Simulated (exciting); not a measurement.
The Ca L₂,₃ edge of atom 1 in CaF2 (Fluorite), space group Fm-3m, with 8 F at 2.37 Å (cubic, site symmetry m-3m), was computed at 4 levels: exchange and screened direct term (singlet BSE), exchange term alone (RPA), independent particles and screened direct term alone. Common settings: exciting, all-electron LAPW+lo, LDA, spinor conduction states, 2×2×2 shifted k points, 26 conduction spinor bands, |G+q| up to 4.5 bohr⁻¹ (5.4 in the exchange term), full RPA screening with nempty = 43, Lorentzian half width 0.25 eV.

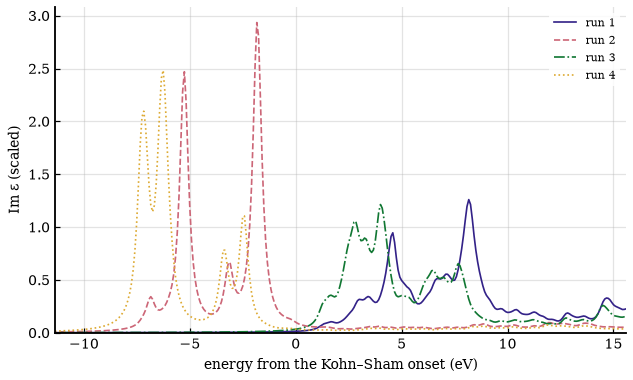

Energy from the Kohn–Sham onset, core level to the lowest empty state found on the meshes used; all runs on one relative scale.

Which run is which, and why?

Run 1: exchange term alone (RPA); highest local maximum in the window at 8.2 eV. Run 2: exchange and screened direct term (singlet BSE); highest local maximum in the window at -1.8 eV. Run 3: independent particles; highest local maximum in the window at 4.0 eV. Run 4: screened direct term alone; highest local maximum in the window at -6.3 eV. The attractive direct term pulls weight down: the curves pass 0.44 at 4.2, -5.8, 2.2 and -7.8 eV in the order of the runs. Exchange is repulsive: the centre of weight of the curve lies at -1.7 eV with it and at -4.0 eV without it. In the runs without the direct term the fine structure is partly noise of the 8-point mesh. Exchange alone moves the bare spectrum by 71 % r.m.s., towards higher energy.

Wall times in the study that this comes from, which may hold more runs than are used here (exciting, LDA, LAPW, spin-orbit, CaF2, 3 atoms), on shared hosts:

| run | k-mesh | empty bands | hardware | runs | wall time |
| --- | --- | --- | --- | --- | --- |
| SCF | 4×4×4 | – | 8 MPI ranks of Arm Neoverse V1 | 2 | 32 to 36 s each |
| core-level BSE | 2×2×2 | 26 | 8 MPI ranks of Arm Neoverse V1 | 1 | 25 min |
| independent-particle core spectrum, from stored matrix elements | 2×2×2 | 26 | 8 threads of Arm Neoverse V1 | 1 | 1.5 s |
| core-level BSE without the direct term, from stored matrix elements | 2×2×2 | 26 | 8 threads of Arm Neoverse V1 | 1 | 3 s |
| core-level BSE without exchange, from stored matrix elements | 2×2×2 | 26 | 8 threads of Arm Neoverse V1 | 1 | 3 s |

Each time is that of one step. Some steps read the files of earlier runs, which need not all be listed here.

[Hosts, paths, dates, database ids (printed as entryN), source tags and the programs' standing remarks are cut or masked in the printed files.]
